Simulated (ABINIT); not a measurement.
# A GW chain in ABINIT: Be2C (Fm-3m), part 2 of 3

How does a plane-wave GW calculation on Be2C (Fm-3m) run from the first input to the gap?

ABINIT 10.8.3; PBE and many-body steps on it, plane waves. Known limits of the many-body steps: not at the basis limit; coarse k mesh.

So far. Step 2 (Ground state): The gap is indirect, with the least direct gap 3.00 eV higher.

The database entry behind the starting cell differs from later determinations by our own check (0.1 to 0.3 % short, probably kX units), so it need not match the best structure at ambient conditions.

## (3) Bands along the symmetry lines

Level of this step: DFT, PBE, plane waves, norm-conserving pseudopotentials (ABINIT).

Levels along a band path, at the cheap level, show where the edges lie and whether the meshes to come will hold them.

Input file run.abi:

```
acell 3*1.0 Angstrom
rprim 
  -0.000000000000 2.165000000000 2.165000000000
  2.165000000000 -0.000000000000 2.165000000000
  2.165000000000 2.165000000000 -0.000000000000
ntypat 2
znucl 4 6
natom 3
typat 1 1 2
xred 
  0.250000000000 0.250000000000 0.250000000000
  0.750000000000 0.750000000000 0.750000000000
  0.000000000000 0.000000000000 0.000000000000
pp_dirpath "pseudos"
pseudos "Be.upf, C.upf"
ecut 38
iscf -2
irdden 1
kptopt 0
nkpt 50
kpt 
  0.00000000 0.00000000 0.00000000
  0.06250000 0.00000000 0.06250000
  0.12500000 0.00000000 0.12500000
  0.18750000 0.00000000 0.18750000
  0.25000000 0.00000000 0.25000000
  0.31250000 0.00000000 0.31250000
  0.37500000 0.00000000 0.37500000
  0.43750000 0.00000000 0.43750000
  0.50000000 0.00000000 0.50000000
  0.51562500 0.03125000 0.51562500
  0.53125000 0.06250000 0.53125000
  0.54687500 0.09375000 0.54687500
  0.56250000 0.12500000 0.56250000
  0.57812500 0.15625000 0.57812500
  0.59375000 0.18750000 0.59375000
  0.60937500 0.21875000 0.60937500
  0.62500000 0.25000000 0.62500000
  0.37500000 0.37500000 0.75000000
  0.32812500 0.32812500 0.65625000
  0.28125000 0.28125000 0.56250000
  0.23437500 0.23437500 0.46875000
  0.18750000 0.18750000 0.37500000
  0.14062500 0.14062500 0.28125000
  0.09375000 0.09375000 0.18750000
  0.04687500 0.04687500 0.09375000
  0.00000000 0.00000000 0.00000000
  0.06250000 0.06250000 0.06250000
  0.12500000 0.12500000 0.12500000
  0.18750000 0.18750000 0.18750000
  0.25000000 0.25000000 0.25000000
  0.31250000 0.31250000 0.31250000
  0.37500000 0.37500000 0.37500000
  0.43750000 0.43750000 0.43750000
  0.50000000 0.50000000 0.50000000
  0.50000000 0.46875000 0.53125000
  0.50000000 0.43750000 0.56250000
  0.50000000 0.40625000 0.59375000
  0.50000000 0.37500000 0.62500000
  0.50000000 0.34375000 0.65625000
  0.50000000 0.31250000 0.68750000
  0.50000000 0.28125000 0.71875000
  0.50000000 0.25000000 0.75000000
  0.50000000 0.21875000 0.71875000
  0.50000000 0.18750000 0.68750000
  0.50000000 0.15625000 0.65625000
  0.50000000 0.12500000 0.62500000
  0.50000000 0.09375000 0.59375000
  0.50000000 0.06250000 0.56250000
  0.50000000 0.03125000 0.53125000
  0.50000000 0.00000000 0.50000000
istwfk *1
nband 13
nbdbuf 2
tolwfr 1e-08
nstep 40
prtwf 0
prtvol 0
indata_prefix "in"
outdata_prefix "out"
tmpdata_prefix "tmp"
```

Started as:

```sh
> OMP_NUM_THREADS=1 mpirun -n 4 abinit run.abi > log
```

Numbers of over 12 decimals in the logs are rounded to 6 here.

The log of the run:

```text
.Version 10.8.3 of ABINIT. v10.8.2 released Aug 2026.

 Symmetries : space group Fm -3 m (#225); Bravais cF (face-center cubic)
[... echo of the input left out ...]
== DATASET  1 ==================================================================
-   mpi_nproc: 4, omp_nthreads: 1 (-1 if OMP is not activated)

--- !DatasetInfo
iteration_state: {dtset: 1, }
dimensions: {natom: 3, nkpt: 50, mband: 13, nsppol: 1, nspinor: 1, nspden: 1, mpw: 1554, }
cutoff_energies: {ecut:  38.0, pawecutdg:  -1.0, }
electrons: {nelect:   1.20000000E+01, charge:   0.00000000E+00, occopt:   1.00000000E+00, tsmear:   1.00000000E-02, }

 Real(R)+Recip(G) space primitive vectors, cartesian coordinates (Bohr,Bohr^-1):
 R(1)=  0.0000000  4.0912571  4.0912571  G(1)= -0.1222118  0.1222118  0.1222118
 R(2)=  4.0912571  0.0000000  4.0912571  G(2)=  0.1222118 -0.1222118  0.1222118
 R(3)=  4.0912571  4.0912571  0.0000000  G(3)=  0.1222118  0.1222118 -0.1222118
 Unit cell volume ucvol=  1.3696207E+02 bohr^3
 Angles (23,13,12)=  6.00000000E+01  6.00000000E+01  6.00000000E+01 degrees

 getcut: wavevector=  0.0000  0.0000  0.0000  ngfft=  36  36  36
         ecut(hartree)=     38.000   => boxcut(ratio)=   2.24220

 getcut : COMMENT -
  Note that boxcut > 2.2 ; recall that boxcut=Gcut(box)/Gcut(sphere) = 2
  is sufficient for exact treatment of convolution.
  Such a large boxcut is a waste : you could raise ecut
  e.g. ecut=   47.760760 Hartrees makes boxcut=2

--- Pseudopotential description ------------------------------------------------
- Be Generated using ONCVPSP code by D. R. Hamann
-  4.00000   4.00000  171031                  znucl, zion, pspdat
12 -101130 1 -1 1358                          pspcod,pspxc,lmax,lloc,mmax
     nproj     2     2
  pspatm : epsatm=    3.09777737
         --- l  ekb(1:nproj) -->
             0   -6.963791   -2.566656
             1   -2.597416   -0.573818
 pspatm: atomic psp has been read  and splines computed

- C Generated using ONCVPSP code by D. R. Hamann
-  6.00000   4.00000  171031                  znucl, zion, pspdat
12 -101130 1 -1 1248                          pspcod,pspxc,lmax,lloc,mmax
     nproj     2     2
  pspatm : epsatm=    4.31346680
         --- l  ekb(1:nproj) -->
             0    6.481548    0.385504
[...]
pspatm: atomic psp has been read  and splines computed

--------------------------------------------------------------------------------

================================================================================
 prteigrs : about to open file out_EIG
 Non-SCF case, kpt    1 (  0.00000  0.00000  0.00000), residuals and eigenvalues=
  8.34E-09  6.77E-10  1.14E-09  1.24E-09  1.59E-09  3.09E-09  1.32E-09  4.11E-09
  4.13E-09  2.48E-09  1.76E-09  5.72E-09  1.48E-08
 -3.3665E+00 -3.3651E+00 -2.5755E-01  2.9454E-01  2.9454E-01  2.9454E-01
  4.4785E-01  4.4785E-01  4.4785E-01  5.4267E-01  7.7960E-01  7.7960E-01
  7.7960E-01
[...]
8.36E-09  6.18E-09  7.33E-09  1.78E-08  3.16E-07
[...]
8.1312E-01
[...]
Non-SCF case, kpt   49 (  0.50000  0.03125  0.53125), residuals and eigenvalues=
[...]
8.9171E-01
 Non-SCF case, kpt   50 (  0.50000  0.00000  0.50000), residuals and eigenvalues=
[...]
-3.3660E+00 -3.3656E+00 -1.2519E-01  4.6206E-02  1.2105E-01  1.2105E-01
  3.3770E-01  5.0724E-01  7.8193E-01  7.8193E-01  8.5725E-01  8.9089E-01
  8.9089E-01

--- !ResultsGS
iteration_state: {dtset: 1, }
comment   : Summary of ground state results
lattice_vectors:
- [ -0.0000000,   4.0912571,   4.0912571, ]
- [  4.0912571,  -0.0000000,   4.0912571, ]
- [  4.0912571,   4.0912571,  -0.0000000, ]
lattice_lengths: [   5.78591,    5.78591,    5.78591, ]
lattice_angles: [ 60.000,  60.000,  60.000, ] # degrees, (23, 13, 12)
lattice_volume:   1.3696207E+02
convergence: {deltae:  0.000E+00, res2:  0.000E+00, residm:  9.884E-09, diffor:  0.000E+00, }
etotal    :  -3.39588598E+01
entropy   :   0.00000000E+00
fermie    :   2.94541807E-01
cartesian_stress_tensor: null
pressure_GPa: null
xred      :
- [  2.5000E-01,   2.5000E-01,   2.5000E-01, Be]
- [  7.5000E-01,   7.5000E-01,   7.5000E-01, Be]
- [  0.0000E+00,   0.0000E+00,   0.0000E+00,  C]
cartesian_forces: null
force_length_stats: {min: null, max: null, mean: null, }

 Integrated electronic density in atomic spheres:
 ------------------------------------------------
 Atom  Sphere_radius  Integrated_density
[...]
================================================================================

 ----iterations are completed or convergence reached----

 Mean square residual over all n,k,spin=   42.359E-10; max=  98.836E-10
 reduced coordinates (array xred) for    3 atoms
[...]
0.750000000000      0.750000000000      0.750000000000
       0.000000000000      0.000000000000      0.000000000000

 cartesian coordinates (angstrom) at end:
    1      1.082500     1.082500     1.082500
    2      3.247500     3.247500     3.247500
    3      0.000000     0.000000     0.000000
 length scales=  1.889726125908  1.889726125908  1.889726125908 bohr
              =  1.000000000000  1.000000000000  1.000000000000 angstroms
 prteigrs : about to open file out_EIG
 Eigenvalues (hartree) for nkpt=  50  k points:
 kpt#   1, nband= 13, wtk=  1.00000, kpt=  0.0000  0.0000  0.0000 (reduced coord)
[...]
kpt#   2, nband= 13, wtk=  1.00000, kpt=  0.0625  0.0000  0.0625 (reduced coord)
[...]
kpt#   3, nband= 13, wtk=  1.00000, kpt=  0.1250  0.0000  0.1250 (reduced coord)
[...]
kpt#  49, nband= 13, wtk=  1.00000, kpt=  0.5000  0.0313  0.5313 (reduced coord)
  -3.36602   -3.36558   -0.12479    0.04671    0.11833    0.12004    0.34258    0.50977
   0.77629    0.78265    0.85232    0.88685    0.89171
 kpt#  50, nband= 13, wtk=  1.00000, kpt=  0.5000  0.0000  0.5000 (reduced coord)
  -3.36599   -3.36558   -0.12519    0.04621    0.12105    0.12105    0.33770    0.50724
   0.78193    0.78193    0.85725    0.89089    0.89089

== END DATASET(S) ==============================================================
================================================================================

 -outvars: echo values of variables after computation  --------
            nband          13
             nkpt          50
          spgroup         225
 [... the other variables as echoed above ...]

 Calculation completed.
```

The job ended after 5.4 s (4 MPI ranks of Intel Xeon Platinum 8488C (Sapphire Rapids), shared host; peak memory 0.28 GiB).

This step gave:

| Property | Result |
| --- | --- |
| gap | 1.174 eV |
| k of the valence top | 0, 0, 0 |
| k of the conduction bottom | 0.5, 0, 0.5 |
| least direct gap | 4.172 eV |

The gap is 1.174 eV, as in the run before at this level.

Electronic bands along the path, in eV, zero at the top of the highest filled band; v1 is the highest filled band, c1 the lowest empty one:

| point | v4 | v3 | v2 | v1 | c1 | c2 | c3 | c4 |
| --- | --- | --- | --- | --- | --- | --- | --- | --- |
| Γ | -15.02 | 0.00 | 0.00 | 0.00 | 4.17 | 4.17 | 4.17 | 6.75 |
| X | -11.42 | -6.76 | -4.72 | -4.72 | 1.17 | 5.79 | 13.26 | 13.26 |
| U | -11.26 | -6.84 | -6.27 | -3.98 | 3.32 | 8.34 | 11.56 | 11.59 |
| jump to K | -11.26 | -6.84 | -6.27 | -3.98 | 3.32 | 8.34 | 11.56 | 11.59 |
| Γ | -15.02 | 0.00 | 0.00 | 0.00 | 4.17 | 4.17 | 4.17 | 6.75 |
| L | -12.17 | -8.71 | -1.83 | -1.83 | 5.05 | 5.05 | 7.04 | 9.82 |
| W | -11.10 | -6.25 | -5.89 | -5.89 | 5.72 | 8.16 | 9.59 | 9.59 |
| X | -11.42 | -6.76 | -4.72 | -4.72 | 1.17 | 5.79 | 13.26 | 13.26 |

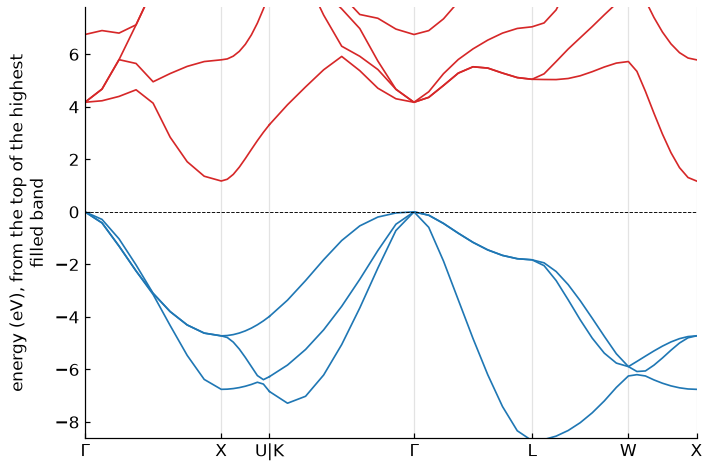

Electronic bands along the path; lines of filled and empty bands in two colours.

## (4) Empty states on the mesh, 4×4×4 mesh, 25 bands

The sums over transitions need many empty states on a uniform mesh; this step solves for them.

Input file run.abi:

```
acell 3*1.0 Angstrom
rprim 
  -0.000000000000 2.165000000000 2.165000000000
  2.165000000000 -0.000000000000 2.165000000000
  2.165000000000 2.165000000000 -0.000000000000
ntypat 2
znucl 4 6
natom 3
typat 1 1 2
xred 
  0.250000000000 0.250000000000 0.250000000000
  0.750000000000 0.750000000000 0.750000000000
  0.000000000000 0.000000000000 0.000000000000
pp_dirpath "pseudos"
pseudos "Be.upf, C.upf"
ecut 38
ngkpt 4 4 4
nshiftk 1
shiftk 0 0 0
kptopt 1
chksymbreak 0
iscf -2
irdden 1
istwfk *1
nband 25
nbdbuf 4
tolwfr 1e-09
nstep 60
prtvol 0
indata_prefix "in"
outdata_prefix "out"
tmpdata_prefix "tmp"
```

The log of the run:

```text
.Version 10.8.3 of ABINIT. v10.8.2 released Aug 2026.

 Symmetries : space group Fm -3 m (#225); Bravais cF (face-center cubic)
[... echo of the input left out ...]
== DATASET  1 ==================================================================
-   mpi_nproc: 4, omp_nthreads: 1 (-1 if OMP is not activated)

--- !DatasetInfo
iteration_state: {dtset: 1, }
dimensions: {natom: 3, nkpt: 8, mband: 25, nsppol: 1, nspinor: 1, nspden: 1, mpw: 1540, }
cutoff_energies: {ecut:  38.0, pawecutdg:  -1.0, }
electrons: {nelect:   1.20000000E+01, charge:   0.00000000E+00, occopt:   1.00000000E+00, tsmear:   1.00000000E-02, }

 Real(R)+Recip(G) space primitive vectors, cartesian coordinates (Bohr,Bohr^-1):
 R(1)=  0.0000000  4.0912571  4.0912571  G(1)= -0.1222118  0.1222118  0.1222118
 R(2)=  4.0912571  0.0000000  4.0912571  G(2)=  0.1222118 -0.1222118  0.1222118
 R(3)=  4.0912571  4.0912571  0.0000000  G(3)=  0.1222118  0.1222118 -0.1222118
 Unit cell volume ucvol=  1.3696207E+02 bohr^3
 Angles (23,13,12)=  6.00000000E+01  6.00000000E+01  6.00000000E+01 degrees

 getcut: wavevector=  0.0000  0.0000  0.0000  ngfft=  36  36  36
         ecut(hartree)=     38.000   => boxcut(ratio)=   2.24220

 getcut : COMMENT -
  Note that boxcut > 2.2 ; recall that boxcut=Gcut(box)/Gcut(sphere) = 2
  is sufficient for exact treatment of convolution.
  Such a large boxcut is a waste : you could raise ecut
  e.g. ecut=   47.760760 Hartrees makes boxcut=2

--- Pseudopotential description ------------------------------------------------
- Be Generated using ONCVPSP code by D. R. Hamann
-  4.00000   4.00000  171031                  znucl, zion, pspdat
12 -101130 1 -1 1358                          pspcod,pspxc,lmax,lloc,mmax
     nproj     2     2
  pspatm : epsatm=    3.09777737
         --- l  ekb(1:nproj) -->
             0   -6.963791   -2.566656
             1   -2.597416   -0.573818
 pspatm: atomic psp has been read  and splines computed

- C Generated using ONCVPSP code by D. R. Hamann
-  6.00000   4.00000  171031                  znucl, zion, pspdat
12 -101130 1 -1 1248                          pspcod,pspxc,lmax,lloc,mmax
     nproj     2     2
  pspatm : epsatm=    4.31346680
         --- l  ekb(1:nproj) -->
             0    6.481548    0.385504
[...]
pspatm: atomic psp has been read  and splines computed

--------------------------------------------------------------------------------

================================================================================
 prteigrs : about to open file out_EIG
 Non-SCF case, kpt    1 (  0.00000  0.00000  0.00000), residuals and eigenvalues=
  7.64E-11  1.16E-10  1.92E-10  7.66E-11  1.37E-10  3.81E-10  6.90E-11  2.55E-10
  3.98E-10  2.08E-10  1.04E-10  2.10E-10  5.73E-10  5.30E-10  4.56E-10  5.94E-10
  4.84E-10  7.69E-11  9.12E-11  5.12E-10  4.17E-10  7.57E-10  1.25E-09  7.77E-06
  6.47E-05
 -3.3665E+00 -3.3651E+00 -2.5755E-01  2.9454E-01  2.9454E-01  2.9454E-01
  4.4785E-01  4.4785E-01  4.4785E-01  5.4267E-01  7.7960E-01  7.7960E-01
  7.7960E-01  9.0978E-01  9.0978E-01  1.0097E+00  1.2241E+00  1.3694E+00
  1.3694E+00  1.3694E+00  1.9454E+00  1.9454E+00  1.9454E+00  2.0566E+00
  2.0566E+00
 prteigrs : prtvol=0 or 1, do not print more k-points.

--- !ResultsGS
iteration_state: {dtset: 1, }
comment   : Summary of ground state results
lattice_vectors:
- [ -0.0000000,   4.0912571,   4.0912571, ]
- [  4.0912571,  -0.0000000,   4.0912571, ]
- [  4.0912571,   4.0912571,  -0.0000000, ]
lattice_lengths: [   5.78591,    5.78591,    5.78591, ]
lattice_angles: [ 60.000,  60.000,  60.000, ] # degrees, (23, 13, 12)
lattice_volume:   1.3696207E+02
convergence: {deltae:  0.000E+00, res2:  0.000E+00, residm:  9.618E-10, diffor:  0.000E+00, }
etotal    :  -3.39588598E+01
entropy   :   0.00000000E+00
fermie    :   2.94541807E-01
cartesian_stress_tensor: null
pressure_GPa: null
xred      :
- [  2.5000E-01,   2.5000E-01,   2.5000E-01, Be]
- [  7.5000E-01,   7.5000E-01,   7.5000E-01, Be]
- [  0.0000E+00,   0.0000E+00,   0.0000E+00,  C]
cartesian_forces: null
force_length_stats: {min: null, max: null, mean: null, }

 Integrated electronic density in atomic spheres:
 ------------------------------------------------
 Atom  Sphere_radius  Integrated_density
[...]
================================================================================

 ----iterations are completed or convergence reached----

 Mean square residual over all n,k,spin=   34.933E-11; max=  96.185E-11
 reduced coordinates (array xred) for    3 atoms
[...]
0.750000000000      0.750000000000      0.750000000000
       0.000000000000      0.000000000000      0.000000000000

 cartesian coordinates (angstrom) at end:
    1      1.082500     1.082500     1.082500
    2      3.247500     3.247500     3.247500
    3      0.000000     0.000000     0.000000
 length scales=  1.889726125908  1.889726125908  1.889726125908 bohr
              =  1.000000000000  1.000000000000  1.000000000000 angstroms
 prteigrs : about to open file out_EIG
 Eigenvalues (hartree) for nkpt=   8  k points:
 kpt#   1, nband= 25, wtk=  0.01563, kpt=  0.0000  0.0000  0.0000 (reduced coord)
  -3.36647   -3.36509   -0.25755    0.29454    0.29454    0.29454    0.44785    0.44785
   0.44785    0.54267    0.77960    0.77960    0.77960    0.90978    0.90978    1.00967
   1.22410    1.36942    1.36942    1.36942    1.94536    1.94536    1.94536    2.05658
   2.05661
 prteigrs : prtvol=0 or 1, do not print more k-points.

== END DATASET(S) ==============================================================
================================================================================

 -outvars: echo values of variables after computation  --------
            nband          25
             nkpt           8
          spgroup         225
 [... the other variables as echoed above ...]

 Calculation completed.
```

The job ended after 2.7 s (4 MPI ranks; peak memory 0.08 GiB; 9.8 s of CPU time).

This step gave:

```yaml
gap: 1.174 eV
k_of_the_valence_top: 0, 0, 0
k_of_the_conduction_bottom: 0.5, 0.5, 0
least_direct_gap: 4.172 eV
k_points_computed: 8
lowest_point_of_the_top_converged_band_above_the_valence_top: 31.28 eV
```

On this mesh the gap is 1.174 eV.

## (5) Screening, 4×4×4 mesh, 21 bands, screening to 108.8 eV

The RPA dielectric matrix is built and inverted for each q.

This step: RPA screening on PBE, plane waves, norm-conserving pseudopotentials.

run.abi: that of step 4 with these lines changed.

```diff
@@ -21,10 +21,11 @@
 chksymbreak 0
-iscf -2
-irdden 1
 istwfk *1
-nband 25
-nbdbuf 4
-tolwfr 1e-09
-nstep 60
-prtvol 0
+occopt 1
+irdwfk 1
+optdriver 3
+nband 21
+ecuteps 4
+inclvkb 2
+awtr 1
+symchi 1
 indata_prefix "in"
```

The log of the run:

```text
.Version 10.8.3 of ABINIT. v10.8.2 released Aug 2026.

 Symmetries : space group Fm -3 m (#225); Bravais cF (face-center cubic)
[... echo of the input left out ...]
== DATASET  1 ==================================================================
-   mpi_nproc: 4, omp_nthreads: 1 (-1 if OMP is not activated)

--- !DatasetInfo
iteration_state: {dtset: 1, }
dimensions: {natom: 3, nkpt: 8, mband: 21, nsppol: 1, nspinor: 1, nspden: 1, mpw: 1540, }
cutoff_energies: {ecut:  38.0, pawecutdg:  -1.0, }
electrons: {nelect:   1.20000000E+01, charge:   0.00000000E+00, occopt:   1.00000000E+00, tsmear:   1.00000000E-02, }

 SCREENING: Calculation of the susceptibility and dielectric matrices

 Based on a program developped by R.W. Godby, V. Olevano, G. Onida, and L. Reining.
 Incorporated in ABINIT by V. Olevano, G.-M. Rignanese, and M. Torrent.
.Using double precision arithmetic ; gwpc =  8

[... cell and pseudopotentials left out ...]
--------------------------------------------------------------------------------

 ==== K-mesh for the wavefunctions ====
 Number of points in the irreducible wedge :     8
[... list of points left out ...]
 Together with 48 symmetry operations and time-reversal symmetry
 yields    64 points in the full Brillouin Zone.

 ==== Q-mesh for the screening function ====
 Number of points in the irreducible wedge :     8
[... list of points left out ...]
 Together with 48 symmetry operations and time-reversal symmetry
 yields    64 points in the full Brillouin Zone.

 setmesh: FFT mesh size selected  =    24x   24x   24
          total number of points  =        13824

 vcoul_init : cutoff-mode = AUXILIARY_FUNCTION
 q-points for optical limit:   1
     1)      0.000010    0.000020    0.000030

- screening: taking advantage of time-reversal symmetry
- Maximum band index for partially occupied states nbvw = 6
- Remaining bands to be divided among processors   nbcw = 15
- Number of bands treated by each node ~3

 Number of electrons calculated from density =   12.0000; Expected =   12.0000
 average of density, n =  0.087616
 r_s =    1.3967
 omega_plasma =   28.5526 [eV]

 calculating chi0 at frequencies [eV] :
  1    0.000000E+00    0.000000E+00
  2    0.000000E+00    2.855263E+01

--------------------------------------------------------------------------------
  q-point number  1        q = ( 0.000000, 0.000000, 0.000000) [r.l.u.]
--------------------------------------------------------------------------------
[... chi0 elements left out ...]
 For q-point:  0.000010 0.000020 0.000030
  dielectric constant =   8.2375
  dielectric constant without local fields =   9.0061

  Average fulfillment of the sum rule on Im[epsilon] for q-point    1 :     33.32  [%]
[... wings left out ...]
  q-point number  2        q = ( 0.250000, 0.000000, 0.000000) [r.l.u.]
--------------------------------------------------------------------------------
[... chi0 elements left out ...]
  Average fulfillment of the sum rule on Im[epsilon] for q-point    2 :     61.86  [%]

 [... 6 further q-points ...]
```

Wall time 3.1 s (4 MPI ranks); peak memory 0.38 GiB.

This step gave:

* ε∞ with local fields, on this mesh, along the program's q direction: 8.238
* the same without local fields: 9.006
* plasma frequency: 28.55 eV
* plane waves in the screening matrix: 59

Local fields lower ε∞ by 9 %. On a Γ-centred mesh this coarse the value itself is usually too large, while a short band sum pulls it down.

(Continued in part 3 of 3.)

[Paths, hosts, dates, memory and timing lines, banners, echoed tables and standing remarks are left out of the program output.]

[Logs are printed without paths, hosts, clocks, repeated set-up lines and the standing remarks that a program may print on its own settings, such as how far it seeks lower states.]

[Runs of the session that timed out or met a known fault of the program may be left out.]

[Hosts, paths, dates, database ids (printed as entryN), source tags and the programs' standing remarks are cut or masked in the printed files.]

[G0W0 gaps are taken among the corrected bands and points alone; a level outside them can change the order at an edge.]

[Where the unnamed code stands beside ABINIT at settings called matched, ABINIT's density can come from a denser mesh and the files from another edition; pairs whose starting gaps differed by over 0.03 eV were left out, so agreement reads better than it is.]
